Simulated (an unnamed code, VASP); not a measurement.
# Cross-check of InSe between VASP and the unnamed code

Wanted: the spread between two codes on one cell, functional and k mesh.

Program: the unnamed code. Level of theory: plane waves, with VASP 6.6.1 beside it; band structure at LDA, band structure at BLYP and band structure at PBEsol, spin-orbit coupling. Results are calculated unless marked as measured.

The database entry behind the starting cell differs from later determinations by our own check (c about 1.5 % long), so it need not match the best structure at ambient conditions.

## Step 1: The structure

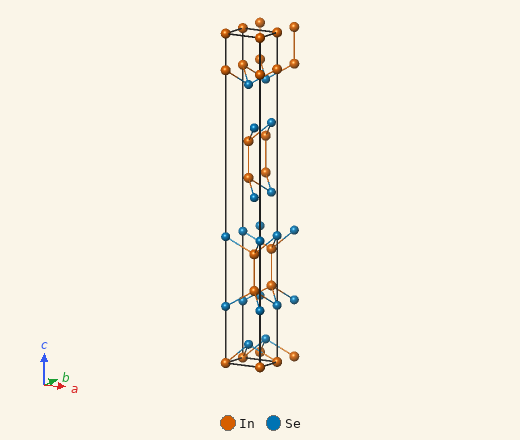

Start, viewed slightly off an axis; indium orange, selenium blue. 1×2×1 cells are drawn. This picture shows the conventional cell, with its axes. Bonds to atoms that aren't drawn are left out. Some periodic images of atoms are drawn too.

## Step 2: unnamed code: band structure, LDA

The unnamed code runs on its default PAW (the set named soft_2) files.

Levels along a path test the potential and the projectors away from the mesh points.

input.yaml reads:

```yaml
crystal:
  lattice:
    - [2.0, 1.1547005384, 8.44]
    - [-2.0, 1.1547005384, 8.44]
    - [0.0, -2.3094010768, 8.44]
  atoms:
    - { symbol: In, position: [0.0, 0.0, 0.0] }
    - { symbol: In, position: [0.1114, 0.1114, 0.1114] }
    - { symbol: Se, position: [0.6165, 0.6165, 0.6165] }
    - { symbol: Se, position: [0.8281, 0.8281, 0.8281] }
hamiltonian:
  xc: lda
  pseudopotentials: { kind: paw }
kpoints:
  mp_grid: { grid: [4, 4, 4] }
  band_path:
    path:
      - [0.0, 0.0, 0.0]
      - [0.13333, 0.0, 0.0]
      - [0.3, 0.0, 0.0]
      - [0.46667, 0.0, 0.0]
      - [0.5, 0.03583, -0.03583]
      - [0.5, 0.09554, -0.09554]
      - [0.5, 0.15526, -0.15526]
      - [0.77807, 0.5, 0.22193]
      - [0.67112, 0.5, 0.32888]
      - [0.56417, 0.5, 0.43583]
      - [0.5, 0.5, 0.5]
      - [0.46667, 0.46667, 0.46667]
      - [0.3, 0.3, 0.3]
      - [0.13333, 0.13333, 0.13333]
      - [0.0, 0.0, 0.0]
      - [0.11319, 0.0, -0.11319]
      - [0.20374, 0.0, -0.20374]
      - [0.31693, 0.0, -0.31693]
      - [0.62834, 0.37166, 0.0]
      - [0.57487, 0.42513, 0.0]
      - [0.52139, 0.47861, 0.0]
      - [0.52139, 0.52139, 0.02389]
      - [0.57487, 0.57487, 0.0836]
      - [0.62834, 0.62834, 0.14332]
      - [0.64973, 0.64973, 0.20054]
      - [0.59626, 0.59626, 0.30749]
      - [0.54278, 0.54278, 0.41444]
      - [0.5, 0.0, 0.0]
      - [0.60695, 0.11319, 0.11319]
      - [0.7139, 0.22638, 0.22638]
      - [0.82085, 0.33957, 0.33957]
    npoints: 1
scf:
  occupations: { method: gaussian, width: 0.02 }
  n_extra_bands: 8
output:
  forces: true
  stress: true
  eigenvalues: true
```

On the command line:

```
$ dft run input.yaml --threads 2 --pin off --max-ram 4608MiB --backend cpu --events-out ev --progress --plain --runs-dir out
```

Numbers of over 12 decimals in the logs are rounded to 6 here.

The program printed:

```text
basis.fft_grid_basis auto: the FFT boxes are laid along the combinations [[1, 0, -1], [0, 1, -1], [0, 0, 1]] of the cell's own vectors, 4.000, 4.000 and 8.750 Å long. The dense box has 27×27×60 points. Along the cell's own vectors, as sized, it would have 60×60×60, 4.94 times as many. Of the 6 symmetry operations that the crystal satisfies within crystal.symmetry.tolerance (time reversal apart; of a slab, those that  [...]
scf.n_extra_bands = 8 over 29 filled bands (N_el = 58.0): the run solves 37 bands
Engine: dft, aarch64-unknown-linux-gnu
Pseudopotentials: kind: paw
Pseudopotential: In, paw, valence charge 13, recommended cutoff 420 eV (normal), In.paw
Pseudopotential: Se, paw, valence charge 16, recommended cutoff 420 eV (normal), Se.paw
Functional definition: SPW92
  exchange = slater_x
  correlation = pw_c
Crystal: 4 atoms, lattice volume = 116.948 Å³
Basis set: ecut = 420 eV, 2309 PW (Γ), FFT grids on a1−a3, a2−a3, a3
Bands: 37, of which v1, the nominal top of the filled ones, is band 29 counted from 1 (28 counted from 0)
Symmetry: 6 space group operations
Space group: R3m (ITA 160), of the structure as read, at distance tolerance 4.9e-5 Å
k-points: 13 of 64 (time reversal used)
Non-local potential: In, projectors of the file, l = 0: 2, l = 1: 2, l = 2: 2, l = 3: 2
Non-local potential: Se, projectors of the file, l = 0: 2, l = 1: 2, l = 2: 3, l = 3: 1
PAW form: soft (Blöchl's): semilocal exchange-correlation on the pseudo side does not see the compensation charge
PAW frozen core: In, regenerated for the run's functional, and the local potential with it (the file was generated under x = pbe(κ = 0.804, μ = 0.219515), c = pbe(β = 0.066725))
PAW frozen core: Se, regenerated for the run's functional, and the local potential with it (the file was generated under x = pbe(κ = 0.804, μ = 0.219515), c = pbe(β = 0.066725))
PAW one-centre angular grid: In, 590 points (default); XC on 64 Gauss nodes
PAW one-centre angular grid: Se, 590 points (default); XC on 64 Gauss nodes
Initial density: superposition of atomic densities (neutral atoms: chi_scale 0, normalization atom), corrected by the library's trained network
Initial wavefunctions: pseudopotential atomic-orbital guess
Functional: x = slater, c = lda
SCF iter   1: F=—  HF=-21682.652522 eV  |F-HF|=—  |Δ(HF+E_count)|=         —  Δρ=6.47e-3  dr2=4.56e-2  ethr=1.77e-3  ⟨swp⟩=6.9  Hψ=2137  notcnv=0
preconditioner: auto → Resta (q_TF=auto, 2.427 Å⁻¹)  ε∞=3.1  [insulator: Δε(μ)=0.198 eV  Ē_g=14.597 eV  σ=0.020 eV  W_gap=1.00  n_scr=30 (ndim 8)  ℏωp=21.2 eV  f_vac=0.086  D(μ)=0.00/eV (n_scr^D=0)  ε∞_Penn≈3.1]
SCF iter   2: F=—  HF=-21682.640732 eV  |F-HF|=—  |Δ(HF+E_count)|=   1.18e-2  Δρ=2.66e-3  dr2=4.28e-3  ethr=7.86e-5  ⟨swp⟩=4.0  Hψ=925  notcnv=0  defer=32
SCF iter   3: F=—  HF=-21682.639823 eV  |F-HF|=—  |Δ(HF+E_count)|=   9.09e-4  Δρ=8.55e-4  dr2=7.07e-4  ethr=7.38e-6  ⟨swp⟩=2.0  Hψ=739  notcnv=0  defer=32
SCF iter   4: F=—  HF=-21682.639719 eV  |F-HF|=—  |Δ(HF+E_count)|=   1.04e-4  Δρ=2.49e-4  dr2=6.29e-5  ethr=1.22e-6  ⟨swp⟩=1.8  Hψ=480  notcnv=0  defer=32
SCF iter   5: F=—  HF=-21682.639720 eV  |F-HF|=—  |Δ(HF+E_count)|=   1.06e-6  Δρ=4.15e-5  dr2=2.05e-6  ethr=1.08e-7  ⟨swp⟩=2.2  Hψ=552  notcnv=0  defer=32
SCF iter   6: F=-21682.639721 eV  HF=-21682.639721 eV  |F-HF|=2.53e-9  |Δ(HF+E_count)|=   7.37e-7  Δρ=7.68e-6  dr2=9.99e-8  ethr=1.72e-10  ⟨swp⟩=8.1  Hψ=2340  notcnv=0
SCF 1 converged in 6 iterations: F = -21682.639721 eV  dr2 = 9.99e-8
  greatest PAW one-centre occupation: 1.000 electrons in one spin orbital (limit 2), on the Se atom at site 3 (counted from 0), in its partial waves of l = 2
NSCF: frozen V_eff on 31 k-points
SCF converged after 6 iterations
Free energy (F): -21682.639721 eV
Harris-Foulkes:  -21682.639721 eV  (|F-HF|=2.53e-9)
Internal energy: -21682.639721 eV  (E = F + TS)
E sigma→0 (E₀):  -21682.639721 eV
Fermi energy:    7.081362 eV
--- Per-component energies (eV) ---
  E_band       = -933.749840
  E_kinetic    = 725.536739
  E_local      = -7941.999040  (includes V_loc(G=0)·N_el)
  E_nonlocal   = -437.823448
  E_hartree    = 3649.616022
  E_xc         = -633.509327
  E_vxc        = -398.253085  (∫ρ·V_xc dr)
  E_paw        = -11685.259463  (= ΣΔE_a)
  E_vpaw       = -180.459518  (= ΣTr[D̂ρ^β])
  E_aug_tail   = -0.001186  (compensation charges beyond the density's cutoff)
  E_ewald      = -5364.203816
  E_core_change = 5.003797  (= ΣΔE_core)
  E_smearing   = -0.000000  (= −TS)
  E_closure    = 0.000000  (closes the sum)
  Σ components = -21682.639721   (vs F -21682.639721, Δ=0.00e0)
--- Forces (eV/Å), atoms counted from 1 ---
  atom   1  In     0.00000000    -0.00000000     0.20773522
  atom   2  In     0.00000000     0.00000000    -0.22327956
  atom   3  Se     0.00000000    -0.00000000     0.07122176
  atom   4  Se     0.00000000    -0.00000000    -0.05567911
  max |Σ_I F_I| component: 1.69e-6 eV/Å
--- Stress (GPa, compression-positive) ---
       -0.692233       0.000000      -0.000000
        0.000000      -0.692233       0.000000
       -0.000000       0.000000      -2.404365
  P = ⅓ Tr σ = -1.2629 GPa (-12.629 kbar)
--- Band table (eV; the first three rows and the last of 13) ---
  k-point 0: bands = [... 25 lower, 5.6891, 5.6891, 5.7819, 5.7819, 8.5324, 8.8862, 11.2803, 11.2803, ... 4 higher]
  k-point 1: bands = [... 25 lower, 4.9273, 5.0890, 5.2274, 5.9494, 8.8606, 9.0449, 10.8989, 11.0953, ... 4 higher]
  k-point 2: bands = [... 25 lower, 4.5632, 4.6394, 4.7408, 5.2771, 8.0634, 8.8100, 10.4909, 10.8560, ... 4 higher]
  k-point 12: bands = [... 25 lower, 5.6189, 5.8589, 5.8589, 6.9762, 7.1865, 8.9603, 11.1955, 11.1955, ... 4 higher]
```

Wall time 9.7 s (2 threads of Arm Neoverse N1, shared host); peak memory 0.34 GiB.

## Step 3: VASP: band structure, LDA

The same cell, functional (in two slightly different forms), mesh and smearing now go to VASP, with its own data sets and cutoff.

Lines of VASP's logs that name or quote its potential files are left out.

INCAR reads:

```
SYSTEM = InSe
PREC = Accurate
ENCUT = 400
EDIFF = 1E-06
NELM = 100
ISMEAR = 0
SIGMA = 0.02
LREAL = .FALSE.
ALGO = Normal
GGA = CA
NBANDS = 33
LORBIT = 11
LWAVE = .FALSE.
LCHARG = .FALSE.
KPAR = 8
```

POSCAR reads:

```
InSe
1.0
    2.0000000000      1.1547005384      8.4400000000
   -2.0000000000      1.1547005384      8.4400000000
    0.0000000000     -2.3094010768      8.4400000000
In Se
2 2
Direct
    0.0000000000      0.0000000000      0.0000000000
    0.1114000000      0.1114000000      0.1114000000
    0.6165000000      0.6165000000      0.6165000000
    0.8281000000      0.8281000000      0.8281000000
```

KPOINTS reads:

```
Automatic mesh
0
Gamma
4 4 4
0 0 0
```

KPOINTS_OPT reads:

```
Line mode
16
Line-mode
Reciprocal
  0.00000000   0.00000000   0.00000000 GAMMA
  0.50000000   0.00000000   0.00000000 L

  0.50000000   0.00000000   0.00000000 L
  0.50000000   0.17914517  -0.17914517 B1

  0.82085483   0.50000000   0.17914517 B
  0.50000000   0.50000000   0.50000000 Z

  0.50000000   0.50000000   0.50000000 Z
  0.00000000   0.00000000   0.00000000 GAMMA

  0.00000000   0.00000000   0.00000000 GAMMA
  0.33957259   0.00000000  -0.33957259 X

  0.66042741   0.33957259   0.00000000 Q
  0.50000000   0.50000000   0.00000000 F

  0.50000000   0.50000000   0.00000000 F
  0.66042741   0.66042741   0.17914517 P1

  0.66042741   0.66042741   0.17914517 P1
  0.50000000   0.50000000   0.50000000 Z

  0.50000000   0.00000000   0.00000000 L
  0.82085483   0.33957259   0.33957259 P
```

PAW data sets: In_d and Se (PBE family, release 64).

On the command line:

```
$ mpirun -np 8 vasp_std
```

The program printed:

```text
[banner, memory and clock lines left out]
running    8 mpi-ranks, on    1 nodes
 distrk:  each k-point on    1 cores,    8 groups
 distr:  one band on    1 cores,    1 groups

 POSCAR found type information on POSCAR InSe
 POSCAR found :  2 types and       4 ions
|                                                                             |
|           W    W    AA    RRRRR   N    N  II  N    N   GGGG   !!!           |
|           W    W   A  A   R    R  NN   N  II  NN   N  G    G  !!!           |
|           W    W  A    A  R    R  N N  N  II  N N  N  G       !!!           |
|           W WW W  AAAAAA  RRRRR   N  N N  II  N  N N  G  GGG   !            |
|           WW  WW  A    A  R   R   N   NN  II  N   NN  G    G                |
|           W    W  A    A  R    R  N    N  II  N    N   GGGG   !!!           |
|                                                                             |
|     For optimal performance we recommend to set                             |
|       NCORE = 2 up to number-of-cores-per-socket                            |
|     NCORE specifies how many cores store one orbital (NPAR=cpu/NCORE).      |
|     This setting can greatly improve the performance of VASP for DFT.       |
|     The default, NCORE=1 might be grossly inefficient on modern             |
|     multi-core architectures or massively parallel machines. Do your        |
|     Unfortunately you need to use the default for GW and RPA                |
|     calculations (for HF NCORE is supported but not extensively tested      |
|     yet).                                                                   |
|                                                                             |

|                                                                             |
|               ----> ADVICE to this user running VASP <----                  |
|                                                                             |
|     You enforced a specific xc type in the INCAR file but a different       |
|     [... a line on the potential file left out ...]
|     I HOPE YOU KNOW WHAT YOU ARE DOING!                                     |
|                                                                             |

 LDA part: xc-table for (Slater(with rela. corr.)+CA(PZ))
 , standard interpolation
 POSCAR, INCAR and KPOINTS ok, starting setup
 FFT: planning ... GRIDC
 FFT: planning ... GRID_SOFT
 FFT: planning ... GRID
 WAVECAR not read
 entering main loop
       N       E                     dE             d eps       ncg     rms          rms(c)
DAV:   1     0.317625993265E+03    0.31763E+03   -0.14182E+04   866   0.105E+03
DAV:   2     0.204669821183E+02   -0.29716E+03   -0.28197E+03   882   0.306E+02
DAV:   3    -0.155877686788E+02   -0.36055E+02   -0.35467E+02  1046   0.117E+02
DAV:   4    -0.171664562520E+02   -0.15787E+01   -0.15746E+01  1036   0.257E+01
DAV:   5    -0.172423514481E+02   -0.75895E-01   -0.75883E-01  1340   0.523E+00    0.676E+00
DAV:   6    -0.167109843441E+02    0.53137E+00   -0.79835E-01  1251   0.148E+01    0.397E+00
DAV:   7    -0.166652190498E+02    0.45765E-01   -0.30564E-01  1196   0.393E+00    0.109E+00
DAV:   8    -0.166600757699E+02    0.51433E-02   -0.28872E-02  1323   0.154E+00    0.700E-01
DAV:   9    -0.166588729995E+02    0.12028E-02   -0.46769E-03  1115   0.410E-01    0.143E-01
DAV:  10    -0.166588924422E+02   -0.19443E-04   -0.25346E-04  1196   0.120E-01    0.751E-02
DAV:  11    -0.166589082730E+02   -0.15831E-04   -0.37247E-05  1140   0.517E-02    0.272E-02
DAV:  12    -0.166589052241E+02    0.30490E-05   -0.65157E-06  1171   0.241E-02    0.104E-02
DAV:  13    -0.166589054478E+02   -0.22371E-06   -0.17390E-06   801   0.744E-03
   1 F= -.16658905E+02 E0= -.16658905E+02  d E =-.495290E-14
 Start KPOINTS_OPT (optional k-point list driver)
k-point batch [1-13\144]
       N       E                     dE             ncg
DAV:   1     0.134673924335E+04   -0.36656E+04      866
DAV:   2    -0.254809998729E+04   -0.38948E+04      890
DAV:   3    -0.303835269204E+04   -0.49025E+03     1059
DAV:   4    -0.306002126429E+04   -0.21669E+02     1012
DAV:   5    -0.306101548698E+04   -0.99422E+00     1332
DAV:   6    -0.306102930121E+04   -0.13814E-01     1092
DAV:   7    -0.306102992563E+04   -0.62442E-03     1283
DAV:   8    -0.306102994083E+04   -0.15200E-04     1092
DAV:   9    -0.306102994120E+04   -0.37630E-06      707
[...]
k-point batch [144-144\144]
       N       E                     dE             ncg
DAV:   1     0.122804745435E+05   -0.92050E+03       66
DAV:   2     0.119945723697E+05   -0.28590E+03       74
DAV:   3     0.119582751714E+05   -0.36297E+02       83
DAV:   4     0.119566399350E+05   -0.16352E+01       76
DAV:   5     0.119565551941E+05   -0.84741E-01      116
DAV:   6     0.119565546154E+05   -0.57871E-03       76
DAV:   7     0.119565545826E+05   -0.32808E-04      100
DAV:   8     0.119565545818E+05   -0.79035E-06       68
```

Hardware: 8 MPI ranks of Intel Xeon 6975P-C (Granite Rapids), shared host.

OUTCAR, selected parts (step 3):

```text
ion  position               nearest neighbor table
   1  0.000  0.000  0.000-   3 2.64   3 2.64   3 2.64   2 2.82
   2  0.111  0.111  0.111-   4 2.63   4 2.63   4 2.63   1 2.82
   3  0.617  0.617  0.617-   1 2.64   1 2.64   1 2.64
   4  0.828  0.828  0.828-   2 2.63   2 2.63   2 2.63

  LATTYP: Found a trigonal (rhomboedric) cell.
 ALAT       =     8.7502533297
 COS(alpha) =     0.8955162542

 Subroutine GETGRP returns: Found  6 space group operations
 (whereof  6 operations were pure point group operations)

The static configuration has the point symmetry C_3v.

 Found     13 irreducible k-points:

   k-points           NKPTS =     13   k-points in BZ     NKDIM =     13   number of bands    NBANDS=     33

   dimension x,y,z NGX =    60 NGY =   60 NGZ =   60
   dimension x,y,z NGXF=   120 NGYF=  120 NGZF=  120

   ENCUT  =  400.0 eV  29.40 Ry    5.42 a.u.  14.27 14.27 14.27*2*pi/ulx,y,z

   NELECT =      38.0000    total number of electrons

 k-points in reciprocal lattice and weights: Automatic mesh
   0.00000000  0.00000000  0.00000000       0.016
   0.25000000 -0.00000000  0.00000000       0.094
   0.50000000 -0.00000000  0.00000000       0.047
   0.25000000  0.25000000  0.00000000       0.094
   0.50000000  0.25000000  0.00000000       0.188
  -0.25000000  0.25000000  0.00000000       0.094
   0.50000000  0.50000000  0.00000000       0.047
   0.25000000  0.25000000  0.25000000       0.031
   0.50000000  0.25000000  0.25000000       0.094
  -0.25000000  0.25000000  0.25000000       0.094
   0.50000000  0.50000000  0.25000000       0.094
  -0.25000000  0.50000000  0.25000000       0.094
   0.50000000  0.50000000  0.50000000       0.016

 average (electrostatic) potential at core
       1 -97.0431       2 -97.0431       3 -53.9911       4 -53.9902

 E-fermi :   3.9270

 k-point     1 :       0.0000    0.0000    0.0000
  band No.  band energies     occupation
    ...
     15       2.2397      2.00000
     16       2.5293      2.00000
     17       2.5293      2.00000
     18       2.6218      2.00000
     19       2.6218      2.00000
     20       5.3820      0.00000
     21       5.7364      0.00000
     22       8.1133      0.00000
     23       8.1133      0.00000
     24       8.8768      0.00000
    ...

 k-point     2 :       0.2500   -0.0000    0.0000
  band No.  band energies     occupation
    ...
     15       0.2903      2.00000
     16       1.7691      2.00000
     17       1.9259      2.00000
     18       2.0640      2.00000
     19       2.7954      2.00000
     20       5.7071      0.00000
     21       5.8980      0.00000
     22       7.7302      0.00000
     23       7.9399      0.00000
     24       8.5016      0.00000
    ...

 k-point     3 :       0.5000   -0.0000    0.0000
  band No.  band energies     occupation
    ...
     15       0.3203      2.00000
     16       1.4074      2.00000
     17       1.4743      2.00000
     18       1.5749      2.00000
     19       2.1236      2.00000
     20       4.9056      0.00000
     21       5.6614      0.00000
     22       7.3270      0.00000
     23       7.6899      0.00000
     24       8.5605      0.00000
    ...

  Total       -0.3520280     -0.3520280     -1.6229381     -0.0000000      0.0000000      0.0000000
  in kB       -4.8227498     -4.8227498    -22.2340964     -0.0000000      0.0000000      0.0000000
  external PRESSURE =     -10.6265320 kB  Pullay stress =       0.0000000 kB

  energy-cutoff  :      400.00
  volume of cell :      116.95
      direct lattice vectors                 reciprocal lattice vectors
     2.000000000  1.154700538  8.440000000     0.250000000  0.144337567  0.039494471
    -2.000000000  1.154700538  8.440000000    -0.250000000  0.144337567  0.039494471
     0.000000000 -2.309401077  8.440000000     0.000000000 -0.288675135  0.039494471

 POSITION                                       TOTAL-FORCE (eV/Angst)
 -----------------------------------------------------------------------------------
      0.00000      0.00000      0.00000         0.000000     -0.000000      0.239810
      0.00000      0.00000      2.82065         0.000000      0.000000     -0.255521
      0.00000      0.00000     15.60978         0.000000     -0.000000      0.026742
      0.00000      0.00000     20.96749         0.000000     -0.000000     -0.011031
 -----------------------------------------------------------------------------------
    total drift:                                0.000000     -0.000000     -0.000320

  FREE ENERGIE OF THE ION-ELECTRON SYSTEM (eV)
  ---------------------------------------------------
  free  energy   TOTEN  =       -16.6589054478 eV

  energy  without entropy=      -16.6589054478  energy(sigma->0) =      -16.65890545

 total charge
# of ion       s       p       d       tot
------------------------------------------
    1        0.865   0.681   9.890  11.436
    2        0.865   0.682   9.890  11.438
    3        1.478   2.325   0.023   3.826
    4        1.477   2.326   0.024   3.827
--------------------------------------------------
tot          4.686   6.014  19.827  30.527

[... 3 further parts left out ...]
```

The run ends at a pressure of -1.06 GPa, with forces up to 0.26 eV/Å.

[end of part 1 of 3]

[Lines on the potential files, build, host, timing and source positions are cut from VASP's logs without a mark.]

[Logs are printed without paths, hosts, clocks, repeated set-up lines and the standing remarks that a program may print on its own settings, such as how far it seeks lower states.]

[Hosts, paths, dates, database ids (printed as entryN), source tags and the programs' standing remarks are cut or masked in the printed files.]
